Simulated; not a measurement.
# GaN (P6_3mc): V_Ga-H, q = 0

One charge state (0) of a complex in GaN (P6_3mc), run in a cell of 72 host atoms with 1 Ga taken out and 1 H put in.

Main program and level: unnamed code; plane-wave PAW DFT, r2SCAN; relaxation and single points of a defect supercell.

### Step 1. The structure

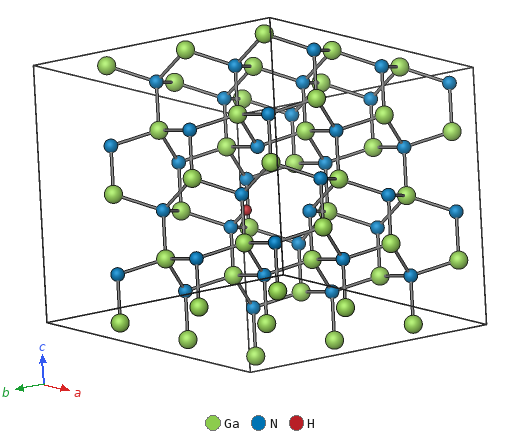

The cell as given, from a free direction (gallium green, nitrogen blue, hydrogen red). Some periodic images of atoms are drawn too.

The cell holds 72 atoms: 35 Ga, 36 N and 1 H. Its edges and angles: a = 9.550 Å, b = 9.550 Å, c = 10.368 Å, α = 90.0°, β = 90.0°, γ = 120.0°. It derives from GaN (space group P6_3mc). Nearest the centre at fractional (0.444, 0.556, 0.500): H72 at 0.92 Å, N11 at 1.95 Å, N42 at 1.95 Å, N34 at 1.95 Å, N39 at 1.95 Å, Ga44 at 3.18 Å, Ga40 at 3.18 Å, Ga13 at 3.18 Å.

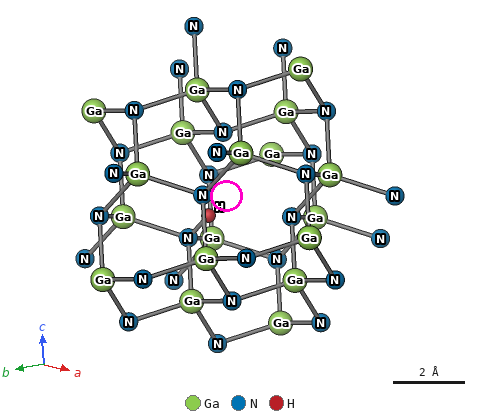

The atoms within 5 Å of the centre. A ring marks the centre wherever it is empty.

Coordinates:

```xyz
72
Lattice="9.5498 0.0000 0.0000 -4.7749 8.2704 0.0000 0.0000 0.0000 10.3677" Properties=species:S:1:pos:R:3 pbc="T T T"
Ga    1.5916    0.9189    2.5873
Ga    0.0000    1.8379    5.1792
N     1.5916    0.9189    4.5405
N     0.0000    1.8379    1.9486
Ga    1.5916    0.9189    7.7711
Ga    0.0000    1.8379   10.3630
N     1.5916    0.9189    9.7243
N     0.0000    1.8379    7.1324
Ga    0.0000    3.6757    2.5873
Ga   -1.5916    4.5947    5.1792
N     0.0000    3.6757    4.5405
N    -1.5916    4.5947    1.9486
Ga    0.0000    3.6757    7.7711
Ga   -1.5916    4.5947   10.3630
N     0.0000    3.6757    9.7243
N    -1.5916    4.5947    7.1324
Ga   -1.5916    6.4325    2.5873
Ga   -3.1833    7.3515    5.1792
N    -1.5916    6.4325    4.5405
N    -3.1833    7.3515    1.9486
Ga   -1.5916    6.4325    7.7711
Ga   -3.1833    7.3515   10.3630
N    -1.5916    6.4325    9.7243
N    -3.1833    7.3515    7.1324
Ga    4.7749    0.9189    2.5873
Ga    3.1833    1.8379    5.1792
N     4.7749    0.9189    4.5405
N     3.1833    1.8379    1.9486
Ga    4.7749    0.9189    7.7711
Ga    3.1833    1.8379   10.3630
N     4.7749    0.9189    9.7243
N     3.1833    1.8379    7.1324
Ga    3.1833    3.6757    2.5873
N     3.1833    3.6757    4.5405
N     1.5916    4.5947    1.9486
Ga    3.1833    3.6757    7.7711
Ga    1.5916    4.5947   10.3630
N     3.1833    3.6757    9.7243
N     1.5916    4.5947    7.1324
Ga    1.5916    6.4325    2.5873
Ga    0.0000    7.3515    5.1792
N     1.5916    6.4325    4.5405
N     0.0000    7.3515    1.9486
Ga    1.5916    6.4325    7.7711
Ga    0.0000    7.3515   10.3630
N     1.5916    6.4325    9.7243
N     0.0000    7.3515    7.1324
Ga    7.9582    0.9189    2.5873
Ga    6.3665    1.8379    5.1792
N     7.9582    0.9189    4.5405
N     6.3665    1.8379    1.9486
Ga    7.9582    0.9189    7.7711
Ga    6.3665    1.8379   10.3630
N     7.9582    0.9189    9.7243
N     6.3665    1.8379    7.1324
Ga    6.3665    3.6757    2.5873
Ga    4.7749    4.5947    5.1792
N     6.3665    3.6757    4.5405
N     4.7749    4.5947    1.9486
Ga    6.3665    3.6757    7.7711
Ga    4.7749    4.5947   10.3630
N     6.3665    3.6757    9.7243
N     4.7749    4.5947    7.1324
Ga    4.7749    6.4325    2.5873
Ga    3.1833    7.3515    5.1792
N     4.7749    6.4325    4.5405
N     3.1833    7.3515    1.9486
Ga    4.7749    6.4325    7.7711
Ga    3.1833    7.3515   10.3630
N     4.7749    6.4325    9.7243
N     3.1833    7.3515    7.1324
H     1.5916    5.4613    4.8780
```

Screening for the image-charge correction: ε∞ = (5.83, 5.83, 6.02), ε0 = (10.10, 10.10, 11.19), computed on the host (DFPT, PBEsol, on the r2SCAN cell), and a cell off the functional's own equilibrium shifts the ionic part.

The cell's shortest repeat is 9.5 Å.

### Step 2. Relaxation, r2SCAN

Random displacements of about 0.05 Å break the site symmetry at the start, so that the relaxation can reach a distorted minimum if there is one. Forces are taken at one point at (¼, ¼, ¼).

Contents of q0.relax/input.yaml:

```yaml
crystal:
  lattice:
    - [3.18327254, 0.0, 0.0]
    - [-1.59163627, 2.75679489, 0.0]
    - [0.0, 0.0, 5.18383161]
  atoms:
    - { symbol: Ga, position: [0.66666667, 0.33333333, 0.49910624] }
    - { symbol: Ga, position: [0.33333333, 0.66666667, 0.99910624] }
    - { symbol: "N", position: [0.66666667, 0.33333333, 0.87589376] }
    - { symbol: "N", position: [0.33333333, 0.66666667, 0.37589376] }
  supercell: [3, 3, 2]
  defects:
    - { vacancy: 33 }
    - { interstitial: { symbol: H, position: [0.496837, 0.660341, 0.470503] } }
basis:
  ecutwfc: 500
  xc_grid: 2
hamiltonian:
  xc: r2scan
  pseudopotentials: { kind: paw, paw: { folder: soft_1 } }
kpoints:
  mp_grid: { grid: [1, 1, 1], shift: [0.25, 0.25, 0.25] }
scf:
  occupations: { method: fixed }
  max_iter: 80
output:
  forces: true
  charged_corrections:
    epsilon: [5.83, 5.83, 6.02]
    static_epsilon: [10.1, 10.1, 11.19]
    defect_position: [0.444444, 0.555556, 0.499553]
relax:
  f_tol: 0.02
  max_steps: 80
  random_displacement: { amplitude: 0.05, seed: 830 }
checkpoint:
  write: "../q0.relax.run"
  compress: false
  write_wavefunctions: true
  write_every: 100000
```

Launch:

```
> dft run input.yaml --threads 4 --pin off --max-ram 15073MiB --backend cpu --events-out ev --progress --plain --runs-dir out
```

Numbers of over 12 decimals in the logs are rounded to 6 here.

The log of the run:

```text
[... repeated set-up lines and file paths are left out, and long positions are rounded to six places ...]
Engine: dft, aarch64-unknown-linux-gnu
Pseudopotentials: kind: paw
Pseudopotential: Ga, paw, valence charge 13, recommended cutoff 500 eV (meta_gga), soft_1/Ga.paw
Pseudopotential: N, paw, valence charge 5, recommended cutoff 500 eV (meta_gga), soft_1/N.paw
Pseudopotential: H, paw, valence charge 1, recommended cutoff 500 eV (meta_gga), soft_1/H.paw
Functional definition: r2SCAN
  parameter k0 = 0.174
  parameter k1 = 0.065
  parameter a1 = 4.9479
  exchange = r2scan_x(k0 = k0, k1 = k1, a1 = a1)
  correlation = r2scan_c
Crystal: 72 atoms, lattice volume = 818.845 Å³
Basis set: ecut = 500 eV, 20899 PW (Γ), exchange–correlation on 144×144×160 points (8 copies of the dense FFT grid, shifted against one another)
Bands: 390, of which v1, the nominal top of the filled ones, is band 318 counted from 1 (317 counted from 0)
Symmetry: 1 space group operations
k-points: 1
Non-local potential: Ga, projectors of the file, l = 0: 2, l = 1: 2, l = 2: 3, l = 3: 1
Non-local potential: N, projectors of the file, l = 0: 2, l = 1: 2, l = 2: 1
Non-local potential: H, projectors of the file, l = 0: 2, l = 1: 1
PAW form: soft (Blöchl's): semilocal exchange-correlation on the pseudo side does not see the compensation charge
PAW frozen core: Ga, regenerated for the run's functional (the file was generated under x = pbe(κ = 0.804, μ = 0.219515), c = pbe(β = 0.066725))
PAW frozen core: N, regenerated for the run's functional (the file was generated under x = pbe(κ = 0.804, μ = 0.219515), c = pbe(β = 0.066725))
PAW one-centre angular grid: Ga, 590 points (default); XC on 160 Gauss nodes
PAW one-centre angular grid: N, 302 points (default); XC on 160 Gauss nodes
PAW one-centre angular grid: H, 302 points (default); XC on 160 Gauss nodes
Initial density: superposition of atomic densities (chi_scale 0.1, normalization cell, long waves kept (reshape's long-wave potential 0.20 eV rms))
Initial wavefunctions: pseudopotential atomic-orbital guess
Functional: x = r2scan, c = r2scan; τ floored in thin density (d = 2e-4 eV/Å³)
SCF iter   1: F=—  HF=-146586.603466 eV  |F-HF|=—  |Δ(HF+E_count)|=         —  Δρ=1.16e-1  dr2=8.92e1  dr2_τ=9.97e0  ethr=3.10e-3  ⟨swp⟩=4.0  Hψ=1015  notcnv=0  defer=67
preconditioner: auto → Resta (q_TF=auto, 2.616 Å⁻¹)  ε∞=4.4  [insulator: Δε(μ)=0.187 eV  Ē_g=17.832 eV  n_scr=236 (ndim 8)  ℏωp=32.7 eV  f_vac=0.000  ε∞_Penn≈4.4]
SCF iter   2: F=—  HF=-146569.528059 eV  |F-HF|=—  |Δ(HF+E_count)|=    1.71e1  Δρ=5.79e-2  dr2=2.20e1  dr2_τ=1.96e0  ethr=3.10e-3  ⟨swp⟩=3.0  Hψ=747  notcnv=0  defer=70
SCF iter   3: F=—  HF=-146572.635594 eV  |F-HF|=—  |Δ(HF+E_count)|=    3.11e0  Δρ=4.69e-2  dr2=2.42e1  dr2_τ=1.96e0  ethr=3.10e-3  ⟨swp⟩=3.0  Hψ=750  notcnv=0  defer=69
SCF iter   4: F=—  HF=-146570.481004 eV  |F-HF|=—  |Δ(HF+E_count)|=    2.15e0  Δρ=2.99e-2  dr2=1.14e1  dr2_τ=5.28e-1  ethr=3.10e-3  ⟨swp⟩=2.0  Hψ=622  notcnv=0  defer=70
SCF iter   5: F=—  HF=-146570.053915 eV  |F-HF|=—  |Δ(HF+E_count)|=   4.27e-1  Δρ=2.14e-2  dr2=5.33e0  dr2_τ=4.73e-1  ethr=1.79e-3  ⟨swp⟩=2.0  Hψ=438  notcnv=0  defer=70
SCF iter   6: F=—  HF=-146569.745854 eV  |F-HF|=—  |Δ(HF+E_count)|=   3.08e-1  Δρ=1.42e-2  dr2=2.55e0  dr2_τ=3.36e-2  ethr=8.38e-4  ⟨swp⟩=2.0  Hψ=328  notcnv=0  defer=70
SCF iter   7: F=—  HF=-146569.652885 eV  |F-HF|=—  |Δ(HF+E_count)|=   9.30e-2  Δρ=1.03e-2  dr2=1.45e0  dr2_τ=4.63e-2  ethr=4.01e-4  ⟨swp⟩=2.0  Hψ=338  notcnv=0  defer=70
SCF iter   8: F=—  HF=-146569.617744 eV  |F-HF|=—  |Δ(HF+E_count)|=   3.51e-2  Δρ=6.08e-3  dr2=4.75e-1  dr2_τ=2.31e-2  ethr=2.28e-4  ⟨swp⟩=2.0  Hψ=328  notcnv=0  defer=70
SCF iter   9: F=—  HF=-146569.603259 eV  |F-HF|=—  |Δ(HF+E_count)|=   1.45e-2  Δρ=2.56e-3  dr2=9.24e-2  dr2_τ=7.77e-4  ethr=7.46e-5  ⟨swp⟩=2.0  Hψ=328  notcnv=0  defer=70
SCF iter  10: F=—  HF=-146569.601634 eV  |F-HF|=—  |Δ(HF+E_count)|=   1.63e-3  Δρ=1.49e-3  dr2=2.62e-2  dr2_τ=1.50e-3  ethr=1.45e-5  ⟨swp⟩=2.0  Hψ=425  notcnv=0  defer=70
SCF iter  11: F=—  HF=-146569.600852 eV  |F-HF|=—  |Δ(HF+E_count)|=   7.82e-4  Δρ=4.30e-4  dr2=1.80e-3  dr2_τ=6.36e-5  ethr=4.11e-6  ⟨swp⟩=2.0  Hψ=327  notcnv=0  defer=65
SCF iter  12: F=—  HF=-146569.601307 eV  |F-HF|=—  |Δ(HF+E_count)|=   4.55e-4  Δρ=1.99e-4  dr2=4.46e-4  dr2_τ=1.20e-5  ethr=2.83e-7  ⟨swp⟩=2.0  Hψ=414  notcnv=0  defer=65
SCF iter  13: F=—  HF=-146569.601294 eV  |F-HF|=—  |Δ(HF+E_count)|=   1.39e-5  Δρ=7.67e-5  dr2=8.44e-5  dr2_τ=4.04e-6  ethr=7.02e-8  ⟨swp⟩=2.0  Hψ=415  notcnv=0  defer=65
SCF iter  14: F=—  HF=-146569.601291 eV  |F-HF|=—  |Δ(HF+E_count)|=   2.35e-6  Δρ=3.11e-5  dr2=1.20e-5  dr2_τ=9.02e-7  ethr=1.33e-8  ⟨swp⟩=2.0  Hψ=326  notcnv=0  defer=65
SCF iter  15: F=-146569.601290 eV  HF=-146569.601291 eV  |F-HF|=8.01e-7  |Δ(HF+E_count)|=   2.04e-7  Δρ=9.41e-6  dr2=1.08e-6  dr2_τ=1.48e-8  ethr=1.57e-9  ⟨swp⟩=3.0  Hψ=802  notcnv=0
SCF 1 converged in 15 iterations: F = -146569.601290 eV  dr2 = 1.08e-6
  greatest PAW one-centre occupation: 0.994 electrons in one spin orbital (limit 2), on the Ga atom at site 35 (counted from 0), in its partial waves of l = 2
relax step   1: F+E_penalty+E_count = -146569.60129021 eV  Δ(F+E_penalty+E_count) = +0.000e0 eV  max|allowed force component| = 1.525e0 eV/Å  Δτ_max = 0.0000 Å  (15 SCF iters, dr2 threshold 1.00e-5 eV, accepted)
[... the SCF cycles and remarks between the steps are left out from here to the last step ...]
relax step   2: F+E_penalty+E_count = -146571.10715939 eV  Δ(F+E_penalty+E_count) = -1.506e0 eV  max|allowed force component| = 8.958e-1 eV/Å  Δτ_max = 0.1257 Å  (11 SCF iters, dr2 threshold 1.00e-4 eV, accepted)
relax step   3: F+E_penalty+E_count = -146571.59182933 eV  Δ(F+E_penalty+E_count) = -4.847e-1 eV  max|allowed force component| = 1.530e0 eV/Å  Δτ_max = 0.0722 Å  (11 SCF iters, dr2 threshold 5.02e-5 eV, accepted)
relax step   4: F+E_penalty+E_count = -146571.62334155 eV  Δ(F+E_penalty+E_count) = -3.151e-2 eV  max|allowed force component| = 3.839e-1 eV/Å  Δτ_max = 0.0325 Å  (8 SCF iters, dr2 threshold 1.00e-4 eV, accepted)
relax step   5: F+E_penalty+E_count = -146571.62568626 eV  Δ(F+E_penalty+E_count) = -2.345e-3 eV  max|allowed force component| = 5.494e-2 eV/Å  Δτ_max = 0.0096 Å  (7 SCF iters, dr2 threshold 9.28e-6 eV, accepted)
SCF iter   1: F=—  HF=-146571.625453 eV  |F-HF|=—  |Δ(HF+E_count)|=         —  Δρ=3.28e-4  dr2=4.55e-4  dr2_τ=6.09e-4  ethr=5.22e-6  ⟨swp⟩=4.0  Hψ=876  notcnv=0  defer=70
SCF iter   2: F=—  HF=-146571.625785 eV  |F-HF|=—  |Δ(HF+E_count)|=   3.32e-4  Δρ=4.78e-4  dr2=3.05e-3  dr2_τ=1.29e-4  ethr=7.15e-8  ⟨swp⟩=2.0  Hψ=742  notcnv=0  defer=65
SCF iter   3: F=—  HF=-146571.625928 eV  |F-HF|=—  |Δ(HF+E_count)|=   1.43e-4  Δρ=7.74e-4  dr2=8.95e-3  dr2_τ=3.63e-4  ethr=7.15e-8  ⟨swp⟩=2.0  Hψ=609  notcnv=0  defer=65  recentre
SCF iter   4: F=—  HF=-146571.625716 eV  |F-HF|=—  |Δ(HF+E_count)|=   2.12e-4  Δρ=2.56e-4  dr2=9.06e-4  dr2_τ=5.99e-5  ethr=7.15e-8  ⟨swp⟩=2.0  Hψ=610  notcnv=0  defer=65
SCF iter   5: F=—  HF=-146571.625690 eV  |F-HF|=—  |Δ(HF+E_count)|=   2.59e-5  Δρ=3.22e-5  dr2=1.16e-5  dr2_τ=5.65e-7  ethr=7.15e-8  ⟨swp⟩=2.0  Hψ=610  notcnv=0  defer=65
SCF iter   6: F=—  HF=-146571.626208 eV  |F-HF|=—  |Δ(HF+E_count)|=   5.18e-4  Δρ=1.94e-5  dr2=3.66e-6  dr2_τ=3.27e-7  ethr=1.83e-9  ⟨swp⟩=2.0  Hψ=643  notcnv=0  defer=65
SCF iter   7: F=—  HF=-146571.626209 eV  |F-HF|=—  |Δ(HF+E_count)|=   7.28e-7  Δρ=1.14e-5  dr2=1.08e-6  dr2_τ=3.17e-8  ethr=5.75e-10  ⟨swp⟩=2.0  Hψ=643  notcnv=0  defer=65
SCF iter   8: F=-146571.626209 eV  HF=-146571.626209 eV  |F-HF|=1.00e-8  |Δ(HF+E_count)|=   1.46e-7  Δρ=3.25e-6  dr2=9.60e-8  dr2_τ=4.29e-9  ethr=1.57e-11  ⟨swp⟩=3.0  Hψ=1416  notcnv=0
SCF 6 converged in 8 iterations: F = -146571.626209 eV  dr2 = 9.60e-8
relax step   6: F+E_penalty+E_count = -146571.62620897 eV  Δ(F+E_penalty+E_count) = -5.227e-4 eV  max|allowed force component| = 5.218e-3 eV/Å  Δτ_max = 0.0032 Å  (8 SCF iters, accepted)
NSCF: frozen V_eff on 1 k-points
the band table was solved once a step of the walk had ended and its energy, with any forces and stress, was formed, with the checks that follow a solve (1508 applications of the Hamiltonian). They found nothing against the state; [...]
iter 1 solved again at ethr=1.50e-11 eV; its pass at ethr=3.10e-3 eV (dr2=9.53e-8 eV) is discarded
SCF iter   1: F=—  HF=-146571.626209 eV  |F-HF|=—  |Δ(HF+E_count)|=         —  Δρ=3.25e-6  dr2=9.60e-8  dr2_τ=4.29e-9  ethr=1.50e-11  ⟨swp⟩=1.0  Hψ=1084  notcnv=0
SCF iter   2: F=—  HF=-146571.626209 eV  |F-HF|=—  |Δ(HF+E_count)|=   2.70e-8  Δρ=5.69e-6  dr2=4.74e-7  dr2_τ=1.98e-8  ethr=1.50e-11  ⟨swp⟩=4.0  Hψ=1033  notcnv=0  recentre
SCF iter   3: F=—  HF=-146571.626209 eV  |F-HF|=—  |Δ(HF+E_count)|=   2.56e-8  Δρ=9.30e-6  dr2=1.31e-6  dr2_τ=5.38e-8  ethr=1.50e-11  ⟨swp⟩=2.0  Hψ=610  notcnv=0
SCF iter   4: F=—  HF=-146571.626209 eV  |F-HF|=—  |Δ(HF+E_count)|=   1.99e-8  Δρ=3.39e-6  dr2=1.57e-7  dr2_τ=1.02e-8  ethr=1.50e-11  ⟨swp⟩=2.0  Hψ=609  notcnv=0
SCF iter   5: F=-146571.626209 eV  HF=-146571.626209 eV  |F-HF|=2.36e-9  |Δ(HF+E_count)|=   4.05e-9  Δρ=8.59e-7  dr2=6.03e-9  dr2_τ=4.99e-10  ethr=1.50e-11  ⟨swp⟩=2.0  Hψ=1002  notcnv=0
SCF 7 converged in 5 iterations: F = -146571.626209 eV  dr2 = 6.03e-9
NSCF: frozen V_eff on 1 k-points
the band table was solved once a step of the walk had ended and its energy, with any forces and stress, was formed, with the checks that follow a solve (1118 applications of the Hamiltonian). They found nothing against the state; [...]
SCF converged after 5 iterations
Free energy (F): -146571.626209 eV
Harris-Foulkes:  -146571.626209 eV  (|F-HF|=2.36e-9)
Internal energy: -146571.626209 eV  (E = F + TS)
E sigma→0 (E₀):  -146571.626209 eV
Fermi energy:    9.068293 eV
--- Per-component energies (eV) ---
  E_band       = -709.566039
  E_kinetic    = 8551.872490
  E_local      = -51414.545313  (includes V_loc(G=0)·N_el)
  E_nonlocal   = -1818.908413
  E_hartree    = 32268.231102
  E_xc         = -4119.955882
  E_vxc        = -4993.773605  (∫ρ·V_xc dr)
  E_paw        = -75078.737445  (= ΣΔE_a)
  E_vpaw       = -15844.055954  (= ΣTr[D̂ρ^β])
  E_aug_tail   = 0.000764  (compensation charges beyond the density's cutoff)
  E_vtau       = 273.381948  (kinetic-family band-sum trace: ∫τ·v_τ [+ j·A + Jᵃ·Aᵃ] dr)
  E_ewald      = -54935.661892
  E_core_change = -23.921620  (= ΣΔE_core)
  E_smearing   = -0.000000  (= −TS)
  E_closure    = 0.000000  (closes the sum)
  Σ components = -146571.626209   (vs F -146571.626209, Δ=0.00e0)
--- Forces (eV/Å), atoms counted from 1 ---
  atom   1  Ga     0.00042015     0.00114888    -0.00046199
  atom   2  Ga    -0.00064197    -0.00140642     0.00177390
  [... 6 atoms left out ...]
  atom   9  Ga    -0.00056239     0.00078822    -0.00081663
  [... 1 atom left out ...]
  atom  11  N     -0.00325674    -0.00075872     0.00078461
  [... 1 atom left out ...]
  atom  13  Ga    -0.00125459    -0.00029859     0.00283310
  [... 19 atoms left out ...]
  atom  33  Ga     0.00085244     0.00064449     0.00166239
  atom  34  N      0.00302369    -0.00071475    -0.00114856
  [... 4 atoms left out ...]
  atom  39  N      0.00137363     0.00110459    -0.00395595
  atom  40  Ga     0.00043579    -0.00179563    -0.00152779
  [... 1 atom left out ...]
  atom  42  N     -0.00101348     0.00117665     0.00040401
  [... 1 atom left out ...]
  atom  44  Ga    -0.00060539    -0.00057365     0.00524855
  [... 27 atoms left out ...]
  atom  72  H      0.00079332    -0.00339689     0.00156392
  max |Σ_I F_I| component: 2.78e-3 eV/Å
--- Band table (eV) ---
  k-point 0: bands = ["-7.5370", "-7.3512", "-7.2287", "-7.1485", [... 382 left out ...] "18.2808", "18.3543", "18.4555", "18.6184"]
--- Relaxed structure (6 steps of the walk, 6 accepted, 0 SCFs on fresh bases) ---
  F+E_penalty+E_count = -146571.62620897 eV   max|allowed force component| = 5.218e-3 eV/Å
  atoms:
    - { symbol: Ga, position: [0.222200, 0.111115, 0.248847] }
    - { symbol: Ga, position: [0.112060, 0.223600, 0.499434] }
    [... 6 atoms left out ...]
    - { symbol: Ga, position: [0.220862, 0.443297, 0.249754] }
    [... 1 atom left out ...]
    - { symbol: N, position: [0.200338, 0.435126, 0.432340] }
    [... 1 atom left out ...]
    - { symbol: Ga, position: [0.222737, 0.443944, 0.746071] }
    [... 19 atoms left out ...]
    - { symbol: Ga, position: [0.554524, 0.444270, 0.249872] }
    - { symbol: N, position: [0.567009, 0.436312, 0.433529] }
    [... 4 atoms left out ...]
    - { symbol: N, position: [0.444807, 0.554864, 0.701062] }
    - { symbol: Ga, position: [0.554577, 0.776089, 0.246820] }
    [... 1 atom left out ...]
    - { symbol: N, position: [0.557858, 0.783129, 0.435160] }
    [... 1 atom left out ...]
    - { symbol: Ga, position: [0.555317, 0.776517, 0.747844] }
    [... 27 atoms left out ...]
    - { symbol: H, position: [0.498302, 0.665776, 0.467480] }
```

Wall time 3.3 min (4 threads of Arm Neoverse V2, shared host); peak memory 2.7 GiB; 13 min of CPU time.

Relaxation path:

```
step  energy less that of the first step (eV)  largest force component (eV/Å)
   1                                   0.0000                          1.5248
   2                                  -1.5059                          0.8958
   3                                  -1.9905                          1.5300
   4                                  -2.0221                          0.3839
   5                                  -2.0244                          0.0549
   6                                  -2.0249                          0.0052
```

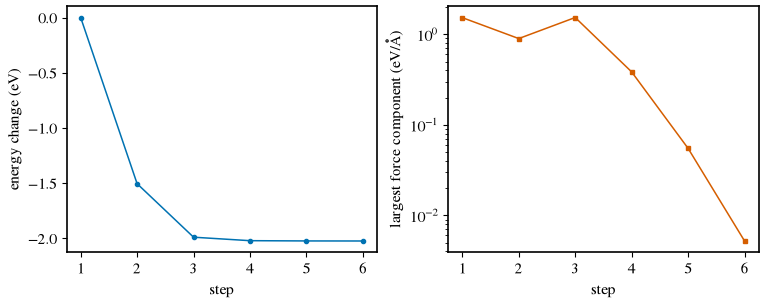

Energy and largest force along the relaxation.

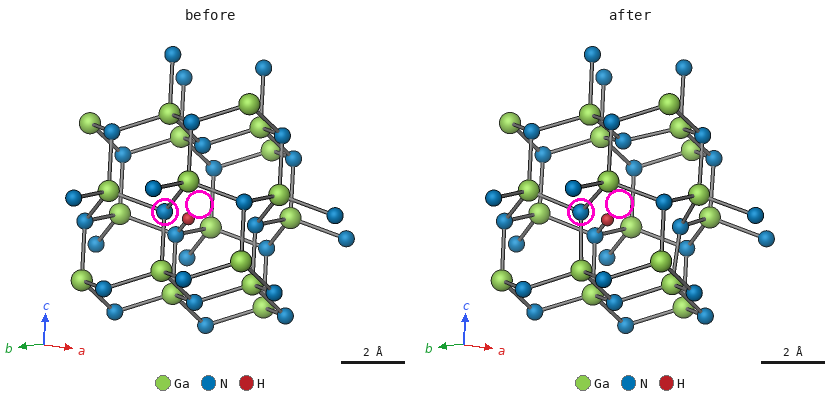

Before and after: the atoms that start within 5 Å of the centre. N11, which moves most, is ringed if it is among them. A ring with no atom in it marks the empty centre.

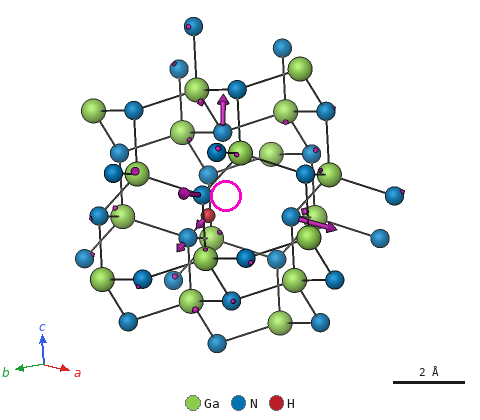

Displacements in the relaxation from the typed sites near the centre, exaggerated, the mean shift taken out; the longest in the cell stands for 0.19 Å. A ring marks the centre wherever it is empty.

The atoms that moved most (Å, from the sites as typed, ahead of the random displacement, the mean shift of all atoms taken out):

```csv
atom,dx,dy,dz,length
N11,-0.163,-0.075,-0.053,0.187
N34,0.150,-0.066,-0.041,0.169
N39,0.008,-0.004,0.141,0.141
H72,-0.010,0.047,-0.027,0.055
N42,-0.002,0.046,-0.024,0.052
Ga10,0.015,0.027,0.021,0.038
Ga57,-0.014,0.025,0.024,0.037
Ga13,0.009,-0.002,-0.031,0.033
```

The largest force component ends at 0.0052 eV/Å, within the tolerance of 0.02 eV/Å. The energy fell by 2.02 eV, counted from the randomly displaced start.

The atoms nearest to the centre after the run:

```
atom  distance (Å)
 H72         0.970
 N42         1.997
 N39         2.089
 N34         2.114
 N11         2.136
Ga13         3.146
Ga36         3.155
Ga44         3.157
Ga57         3.168
Ga10         3.170
Ga33         3.171
Ga26         3.171
 Ga2         3.172
 Ga9         3.182
Ga65         3.184
Ga41         3.190
```

Neighbours of the added atoms: H72: N42 1.03, Ga41 2.46, Ga40 2.46 Å.

(Continued in part 2 of 2.)

[Logs are printed without paths, hosts, clocks, repeated set-up lines and the standing remarks that a program may print on its own settings, such as how far it seeks lower states.]

[Hosts, paths, dates, database ids (printed as entryN), source tags and the programs' standing remarks are cut or masked in the printed files.]

[A defect's name tells the site on which it was built; relaxed atoms can leave that site.]

[For some hosts the program warned that the k-mesh of the response run may be too coarse for force constants and the static dielectric constant; such warnings are not shown here.]
